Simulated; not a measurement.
**Te2Mo: density, localisation and related maps**

Input file:

```
crystal:
  lattice:
    - [3.5182, 0.0, 0.0]
    - [-1.7591, 3.0468505756, 0.0]
    - [0.0, 0.0, 13.9736]
  atoms:
    - { symbol: Te, position: [0.3333333333, 0.6666666667, 0.621] }
    - { symbol: Te, position: [0.6666666667, 0.3333333333, 0.121] }
    - { symbol: Te, position: [0.3333333333, 0.6666666667, 0.879] }
    - { symbol: Te, position: [0.6666666667, 0.3333333333, 0.379] }
    - { symbol: Mo, position: [0.3333333333, 0.6666666667, 0.25] }
    - { symbol: Mo, position: [0.6666666667, 0.3333333333, 0.75] }
scf:
  occupations: { method: fixed }
output:
  forces: false
  stress: false
  eigenvalues: true
  eigenstates:
    kpoints:
      - [0.3333333333333, 0.3333333333333, 0]
      - [0, 0, 0]
      - [0.3333333333333, 0.3333333333333, 0.5]
    e_range: [-2.5, 3]
  write_density: true
  write_potential: true
  elf: true
  volumetric_format: npy
kpoints:
  mp_grid: { grid: [9, 9, 2] }
hamiltonian:
  xc: r2scan
```

Launched as:

```sh
dft run input.yaml --threads 8 --pin off --max-ram 32768MiB --backend cpu --events-out ev --progress --plain --runs-dir out
```

Below, planes, directions and counts refer to the conventional cell (a = 3.52 Å, b = 3.52 Å, c = 13.97 Å, α = 90.00°, β = 90.00°, γ = 120.00°).

Space group P6₃/mmc; computed without spin polarisation.

Level of theory: DFT r2SCAN, scalar-relativistic, plane waves, PAW.

In a PAW calculation such maps are meaningful between the atoms, not at the nuclei.

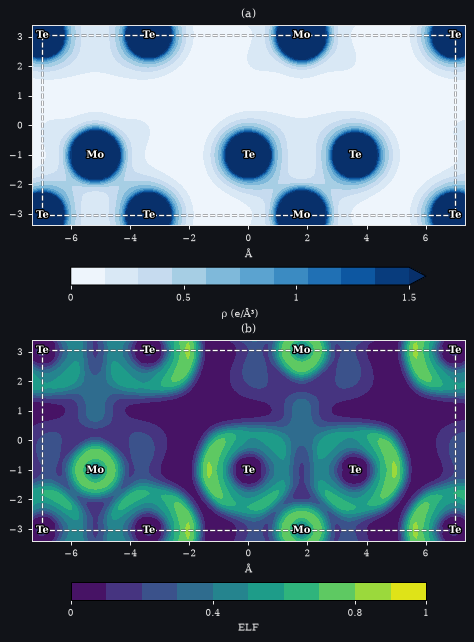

Figure 1. (a) valence charge density (pseudo); (b) electron localisation function on the (110) plane of the conventional cell.

What does the map show?

Atoms in the plane: Te and Mo. Te–Mo (2.72 Å): ρ at the midpoint is about 0.46 e/Å³; the ELF is about 0.55 at the midpoint. Between the atoms the lowest density in this plane is 0.02 e/Å³. The features right at Mo lie inside the PAW spheres, where the map follows smoothed inner orbitals and isn't to be read closely.

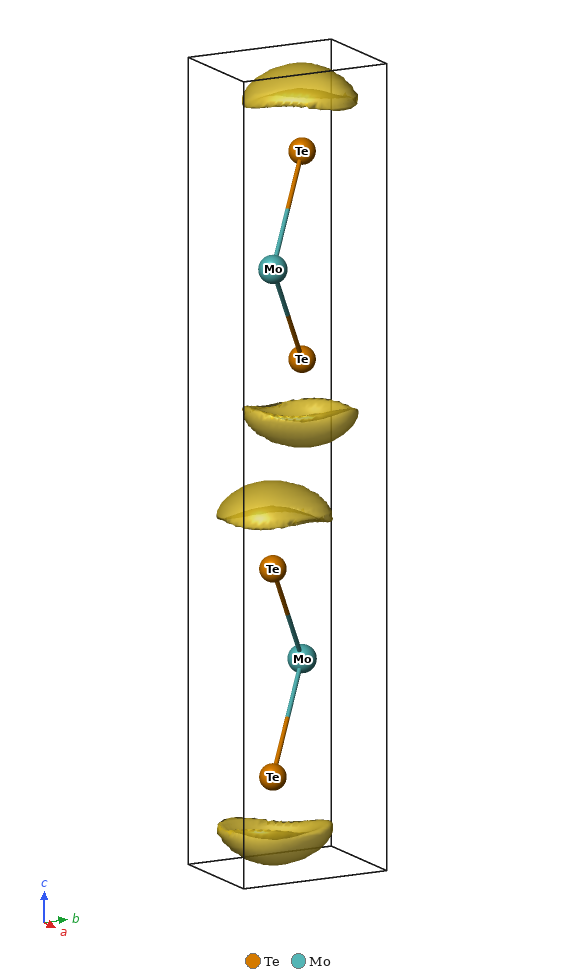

Figure 2. Isosurface of the electron localisation function at 0.7 (yellow), seen slightly off an axis. Core shells and regions of very low density are left out. Sticks mark near contacts.

Describe the localisation domains.

The ELF exceeds this value in four lobes on Te, pointing away from the bonds (lone pairs), counted in one cell of 6 atoms. Any copies at cell faces, edges or corners count once.

Does the calculation make it a metal, or give it a gap?

It is gapped, with a Kohn–Sham gap of 0.89 eV on the k-point mesh (the band edges may lie off the mesh, which would make the gap smaller).

The r2SCAN single point behind this (6 atoms in its input) took 4.1 s (wall time) on 8 threads of Intel Xeon Platinum 8175M (Skylake/Cascade Lake), with a peak memory of 1.2 GiB. The host was shared with other jobs. The program was a development build.
